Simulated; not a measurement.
# Cu$_{3}$Rh: single-point calculation

The run: single-point calculation of Cu$_{3}$Rh (I4/mmm, 4 atoms in the cell). Method and program: DFT r2SCAN, scalar-relativistic, plane waves, PAW, no spin polarisation.

The structure derives from a Materials Project entry. Figures and captions count atoms from 1; the log counts them from 0 in places.

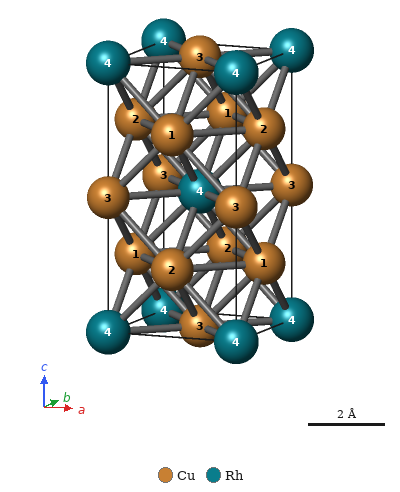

Figure 1. The structure as given in the input (ball-and-stick view of the cell 2 times as large as that of the calculation, set on its symmetry axes, seen slightly off an axis; atoms are numbered from 1 in the order of the input).

The input
```yaml
crystal:
  lattice:
    - [3.6747744, 0.0, 0.0]
    - [0.0, 3.6747744, 0.0]
    - [-1.8373872, -1.8373872, 3.600628]
  atoms:
    - { symbol: Cu, position: [0.25, 0.75, 0.5] }
    - { symbol: Cu, position: [0.75, 0.25, 0.5] }
    - { symbol: Cu, position: [0.5, 0.5, 0.0] }
    - { symbol: Rh, position: [0.0, 0.0, 0.0] }
basis:
  ecutwfc: 500
  fft_grid_basis: typed
kpoints:
  mp_grid: { grid: [10, 10, 10] }
hamiltonian:
  xc: r2scan
  pseudopotentials: { kind: paw }
scf:
  occupations: { method: gaussian, width: 0.05 }
  n_extra_bands: 6
output:
  forces: true
  stress: false
  eigenvalues: true
  bader: false
  write_density: false
  volumetric_format: npy
  band_densities:
    - { e_range: [-0.25, 0.25] }
    - { e_range: [-1.2, 0.0] }
    - { e_range: [0.0, 1.2] }
    - { e_range: [-9.05, -6.02] }
    - { e_range: [-6.02, -3.01] }
  dos:
    e_range: [-30, 8]
    de: 0.02
    method: { smearing: { sigma: 0.03, scheme: gaussian } }
    projected: { site_lists: { Cu: [Cu], Rh: [Rh] } }
checkpoint:
  read: start.run
  write: ck
  compress: false
  write_wavefunctions: false
  write_every: 100000
```

Machine: 1 thread of Arm Neoverse N1, 98 GiB of memory available, shared host.

Launch command:
```bash
dft run input.yaml --threads 1 --pin off --max-ram 2560MiB --backend cpu --events-out ev --progress --plain --runs-dir out
```

What the program printed
```
scf.n_extra_bands = 6 over 37 filled bands (N_el = 74.0): the run solves 43 bands
Engine: dft, aarch64-unknown-linux-gnu
Pseudopotentials: kind: paw
Pseudopotential: Cu, paw, valence charge 19, recommended cutoff 500 eV (meta_gga), Cu.paw
Pseudopotential: Rh, paw, valence charge 17, recommended cutoff 500 eV (meta_gga), Rh.paw
Functional definition: r2SCAN
  parameter k0 = 0.174
  parameter k1 = 0.065
  parameter a1 = 4.9479
  exchange = r2scan_x(k0 = k0, k1 = k1, a1 = a1)
  correlation = r2scan_c
Crystal: 4 atoms, lattice volume = 48.623 Å³
Basis set: ecut = 500 eV, 1233 PW (Γ), exchange–correlation on 108×108×144 points (64 copies of the dense FFT grid, shifted against one another)
Bands: 43, of which v1, the nominal top of the filled ones, is band 37 counted from 1 (36 counted from 0)
Symmetry: 16 space group operations
Space group: I4/mmm (ITA 139), of the structure as read, at distance tolerance 3.6e-5 Å
k-points: 102 of 1000
Non-local potential: Cu, projectors of the file, l = 0: 3, l = 1: 2, l = 2: 3, l = 3: 1
Non-local potential: Rh, projectors of the file, l = 0: 3, l = 1: 2, l = 2: 2, l = 3: 1
PAW form: soft (Blöchl's): semilocal exchange-correlation on the pseudo side does not see the compensation charge
PAW frozen core: Cu, regenerated for the run's functional (the file was generated under x = pbe(κ = 0.804, μ = 0.2195149727645171), c = pbe(β = 0.06672455060314922))
PAW frozen core: Rh, regenerated for the run's functional (the file was generated under x = pbe(κ = 0.804, μ = 0.2195149727645171), c = pbe(β = 0.06672455060314922))
PAW one-centre angular grid: Cu, 590 points (default); XC on 160 Gauss nodes
PAW one-centre angular grid: Rh, 590 points (default); XC on 160 Gauss nodes
Initial density: read from a saved state, or passed on in memory by an earlier SCF of this step, an earlier step, the calling program or the single point that the run made first
Stability of the state it starts from, as read at its close in the unpolarized treatment: not read negative (Ritz values of 1 − χ₀K, real part plus size of imaginary part, from 0.91 to 1.2, by its mixing steps under the symmetry group of the SCF that read it)
Initial wavefunctions: pseudopotential atomic-orbital guess
Functional: x = r2scan, c = r2scan; τ floored in thin density (d = 2e-4 eV/Å³)
iter 1 solved again at ethr=4.74e-9 eV; its pass at ethr=3.10e-3 eV (dr2=3.51e-6 eV) is discarded
SCF iter   1: F=—  HF=-26308.827450 eV  |F-HF|=—  |Δ(HF+E_count)|=         —  Δρ=1.55e-5  dr2=6.82e-8  dr2_τ=3.23e-9  ethr=4.74e-9  ⟨swp⟩=4.0  Hψ=27481  notcnv=0
preconditioner: auto → Kerker (q_TF=auto, 2.926 Å⁻¹)  [metal: Δε(μ)=0.007 eV  Ē_g=8.482 eV  σ=0.050 eV  W_gap=0.08  n_scr=14 (ndim 8)  ℏωp=34.5 eV  f_vac=0.000  D(μ)=2.82/eV (n_scr^D=30)]
SCF iter   2: F=-26308.827450 eV  HF=-26308.827450 eV  |F-HF|=2.51e-8  |Δ(HF+E_count)|=   3.37e-8  Δρ=9.16e-6  dr2=3.21e-8  dr2_τ=7.26e-10  ethr=9.21e-11  ⟨swp⟩=6.0  Hψ=16977  notcnv=0
SCF 1 converged in 2 iterations: F = -26308.827450 eV  dr2 = 3.21e-8
  greatest PAW one-centre occupation: 1.000 electrons in one spin orbital (limit 2), on the Rh atom at site 3 (counted from 0), in its partial waves of l = 1
NSCF: frozen V_eff on 22 k-points
SCF converged after 2 iterations
Free energy (F): -26308.827450 eV
Harris-Foulkes:  -26308.827450 eV  (|F-HF|=2.51e-8)
Internal energy: -26308.823928 eV  (E = F + TS)
E sigma→0 (E₀):  -26308.825689 eV
Entropy (-TS):   -0.003522 eV (-0.880 meV/atom)
Fermi energy:    18.040628 eV
--- Per-component energies (eV) ---
  E_band       = -1217.267366
  E_kinetic    = 1474.978449
  E_local      = -13801.260578  (includes V_loc(G=0)·N_el)
  E_nonlocal   = 1544.793485
  E_hartree    = 5977.513292
  E_xc         = -468.255170
  E_vxc        = -688.104347  (∫ρ·V_xc dr)
  E_paw        = -8640.330337  (= ΣΔE_a)
  E_vpaw       = -1750.841611  (= ΣTr[D̂ρ^β])
  E_aug_tail   = 0.001006  (compensation charges beyond the density's cutoff)
  E_vtau       = 48.139698  (kinetic-family band-sum trace: ∫τ·v_τ [+ j·A + Jᵃ·Aᵃ] dr)
  E_ewald      = -12394.990793
  E_core_change = -1.273283  (= ΣΔE_core)
  E_smearing   = -0.003522  (= −TS)
  E_closure    = 0.000000  (closes the sum)
  Σ components = -26308.827450   (vs F -26308.827450, Δ=0.00e0)
--- Forces (eV/Å), atoms counted from 1 ---
  atom   1  Cu    -0.00000000     0.00000000    -0.00000000
  atom   2  Cu    -0.00000000     0.00000000    -0.00000000
  atom   3  Cu    -0.00000000    -0.00000000     0.00000000
  atom   4  Rh     0.00000000     0.00000000     0.00000000
  max |Σ_I F_I| component: 8.33e-17 eV/Å
--- Band table (eV; the first three rows and the last of 102) ---
  k-point 0: bands = ["-98.1126", "-98.1040", "-98.0848", "-61.9756", "-53.9689", "-53.9493", "-53.9493", "-53.9399", "-53.9214", "-53.9214", "-53.8944", "-53.8930", "-53.8930", "-29.1519", "-29.1519", "-29.0091", "9.0098", "12.9646", "13.4583", "13.5997", "14.1685", "14.5182", "14.5182", "14.7686", "14.7686", "15.2134", "15.2134", "15.3143", "15.9162", "16.0250", "16.0890", "16.6761", "17.2092", "17.2914", "17.4715", "17.4715", "18.2601", "20.6817", "25.5563", "25.5563", "26.2193", "26.2193", "26.6347"]
  k-point 1: bands = ["-98.1125", "-98.1040", "-98.0849", "-61.9756", "-53.9674", "-53.9505", "-53.9505", "-53.9398", "-53.9200", "-53.9200", "-53.8959", "-53.8934", "-53.8934", "-29.1519", "-29.1519", "-29.0094", "9.1446", "12.9704", "13.4812", "13.5008", "14.0675", "14.2096", "14.2096", "15.1442", "15.1442", "15.2685", "15.2718", "15.2718", "15.9963", "16.0268", "16.1147", "16.6760", "17.2214", "17.3023", "17.4148", "17.4148", "18.2529", "20.1007", "24.4354", "24.4354", "26.7165", "27.2358", "27.3281"]
  k-point 2: bands = ["-98.1121", "-98.1040", "-98.0852", "-61.9757", "-53.9633", "-53.9530", "-53.9530", "-53.9397", "-53.9164", "-53.9164", "-53.9001", "-53.8944", "-53.8944", "-29.1518", "-29.1518", "-29.0103", "9.5419", "12.9527", "13.2137", "13.6245", "13.8518", "13.8968", "13.8968", "15.1355", "15.3276", "15.3276", "15.7478", "15.7478", "15.9900", "16.0974", "16.2360", "16.6757", "17.1885", "17.2844", "17.2844", "17.3406", "18.2346", "18.9192", "23.0758", "23.0758", "26.9230", "27.1663", "28.6797"]
  k-point 101: bands = ["-98.1076", "-98.1076", "-98.0861", "-61.9748", "-53.9690", "-53.9558", "-53.9540", "-53.9508", "-53.9024", "-53.9023", "-53.9018", "-53.8999", "-53.8969", "-29.1640", "-29.1634", "-29.0085", "12.6773", "12.8486", "13.1449", "13.7478", "15.0005", "15.0326", "15.0935", "15.1865", "15.2455", "15.2589", "15.3040", "15.4112", "15.4419", "15.5228", "15.9380", "15.9411", "16.3387", "17.1461", "17.2854", "17.5910", "18.0504", "18.0548", "19.2274", "19.7440", "25.2250", "25.2487", "26.5344"]
--- Band densities, each state counted as filled ---
  window                                       electrons  max residual (eV)  cut levels
  e_range: [-0.25, 0.25]                        1.370000             2.3e-4           0
  e_range: [-1.2, 0]                            6.720000             3.6e-6           0
  e_range: [0, 1.2]                             1.732000             2.3e-4           0
  e_range: [-9.05, -6.02]                       1.254000             1.9e-6           0
  e_range: [-6.02, -3.01]                      15.212000             2.2e-6           0
```

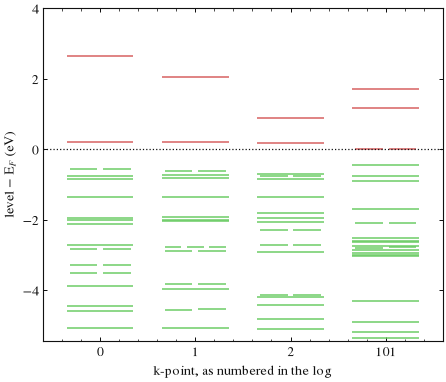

Figure 2. Kohn–Sham levels near the Fermi level (dotted) at the few k-points that the log prints; levels within 0.02 eV of each other stand side by side. The system is metallic on the full mesh.

Summary

```json
{"quantity": "outcome", "value": "converged"}
{"quantity": "space group (tolerance 0.01 Å)", "value": "I4/mmm (139)"}
{"quantity": "electrons treated", "value": "74"}
{"quantity": "free energy", "value": "−26308.8274 eV"}
{"quantity": "Fermi energy", "value": "18.041 eV"}
{"quantity": "gap on the k-point mesh", "value": "none (metallic)"}
{"quantity": "largest force (length of the vector)", "value": "under 0.001 eV/Å"}
{"quantity": "wall time", "value": "37 s"}
{"quantity": "peak memory", "value": "0.56 GiB"}
```
